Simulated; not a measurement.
# Mode Grüneisen parameters of GaSb

GaSb, cubic, space group F4̄3m (No. 216), a = 6.049 Å. Phonons computed with LDA by density-functional perturbation theory on 4 × 4 × 4 wavevectors (a plane-wave cutoff of 420 eV and 12 × 12 × 12 k-points).

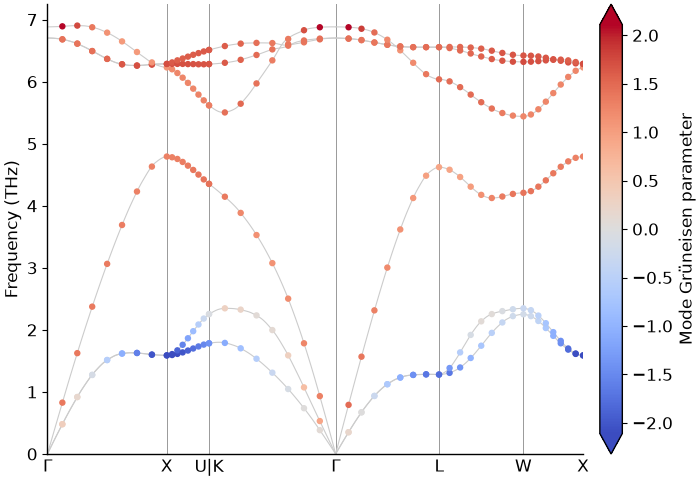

The Grüneisen parameter of a mode, −d ln ω / d ln V, tells how its frequency responds to a change of volume; here it comes from phonons at 98.5 and 101.5 % of the volume. Apart from Γ itself it runs on this path from −2.19 (at X, 1.59 THz) to 2.15 (between Γ and L, about 12 % of the way from Γ, 6.88 THz). 27 % of the points are negative: these modes stiffen as the crystal expands, and where they dominate, at low temperature, they can make it contract on heating.

Cost of the run (DFPT phonons, LDA, GaSb, 2 atoms, k-mesh 12×12×12, cutoff 420 eV, q-mesh 4×4×4): 5.5 min of wall time on 4 threads of Arm Neoverse V2, shared host.
